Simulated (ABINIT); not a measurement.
TiO2 (Rutile), treated twice.

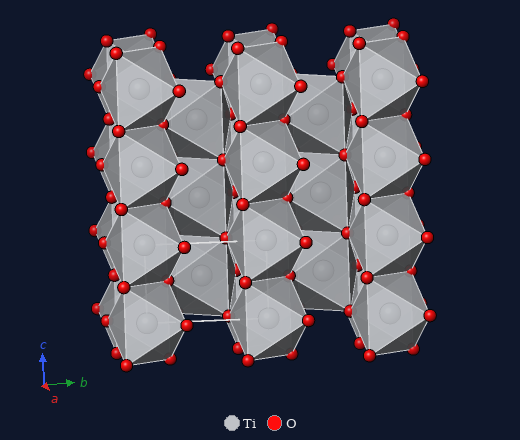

The structure (titanium light grey, oxygen red). 1×2×3 cells are drawn. Some periodic images of atoms are drawn too.

Symmetry: P4_2/mnm, No. 136, tetragonal system. Conventional cell: a = 4.592 Å, b = 4.592 Å, c = 2.957 Å, α = 90.00°, β = 90.00°, γ = 90.00°. Ti has 6 O at 1.95 to 1.98 Å nearest. Nearest to O lie 3 Ti at 1.95 to 1.98 Å. Farther neighbours and most contacts between anions are not listed.

```cif
data_structure
_symmetry_space_group_name_H-M 'P 1'
_symmetry_Int_Tables_number 1
_cell_length_a 4.5922
_cell_length_b 4.5922
_cell_length_c 2.9574
_cell_angle_alpha 90.000
_cell_angle_beta 90.000
_cell_angle_gamma 90.000
_cell_volume 62.37
loop_
_atom_site_label
_atom_site_type_symbol
_atom_site_fract_x
_atom_site_fract_y
_atom_site_fract_z
_atom_site_occupancy
Ti1 Ti 0.00000 0.00000 0.00000 1
Ti2 Ti 0.50000 0.50000 0.50000 1
O3 O 0.30496 0.30496 0.00000 1
O4 O 0.19504 0.80496 0.50000 1
O5 O 0.69504 0.69504 0.00000 1
O6 O 0.80496 0.19504 0.50000 1
```

The cell and positions come from the Crystallography Open Database and are kept as given unless a step says otherwise.

The first (ABINIT, G0W0 on PBE, norm-conserving files, 2×2×4 mesh, 81 bands, screening to 68.6 eV, Godby-Needs plasmon pole) moved the gap on the mesh from 1.92 eV to 3.40 eV.

Q: What gap does the second give (ABINIT, G0W0 on PBE, norm-conserving files, 2×2×4 mesh, 486 bands, screening to 274.8 eV, Godby-Needs plasmon pole)?

3.19 eV, that is −0.22 eV from the first. More bands and a higher cutoff deepen the correlation part, unequally for the two edges.

The 2×2×4 mesh is coarse for this cell, which bears on the long-range parts of exchange and screening.

Measured cost of this study's runs, whether or not they are used above (ABINIT, PBE, TiO2, 6 atoms, cutoff 38 Ha), all on 8 MPI ranks of Arm Neoverse V2, shared host:

| run | k-mesh | bands | screening cutoff | frequencies | wall time |
| --- | --- | --- | --- | --- | --- |
| SCF | 4×4×8 | – | – | – | 33 s |
| states at fixed density | 2×2×4 | 494 | – | – | 2.4 min |
| screening | 2×2×4 | 81 | 2.5 Ha | plasmon pole | 12 s |
| G0W0 self-energy | 2×2×4 | 81 | 2.5 Ha | plasmon pole | 3.8 s |
| screening | 2×2×4 | 486 | 10.1 Ha | plasmon pole | 4 min |
| G0W0 self-energy | 2×2×4 | 486 | 10.1 Ha | plasmon pole | 4 min |

Each time is that of one step. Some steps read the files of earlier runs, which need not all be listed here.

[Paths, hosts, dates, memory and timing lines, banners, echoed tables and standing remarks are left out of the program output.]

[Logs are printed without paths, hosts, clocks, repeated set-up lines and the standing remarks that a program may print on its own settings, such as how far it seeks lower states.]

[Runs of the session that timed out or met a known fault of the program may be left out.]

[Hosts, paths, dates, database ids (printed as entryN), source tags and the programs' standing remarks are cut or masked in the printed files.]

[G0W0 gaps are taken among the corrected bands and points alone; a level outside them can change the order at an edge.]

[Where the unnamed code stands beside ABINIT at settings called matched, ABINIT's density can come from a denser mesh and the files from another edition; pairs whose starting gaps differed by over 0.03 eV were left out, so agreement reads better than it is.]
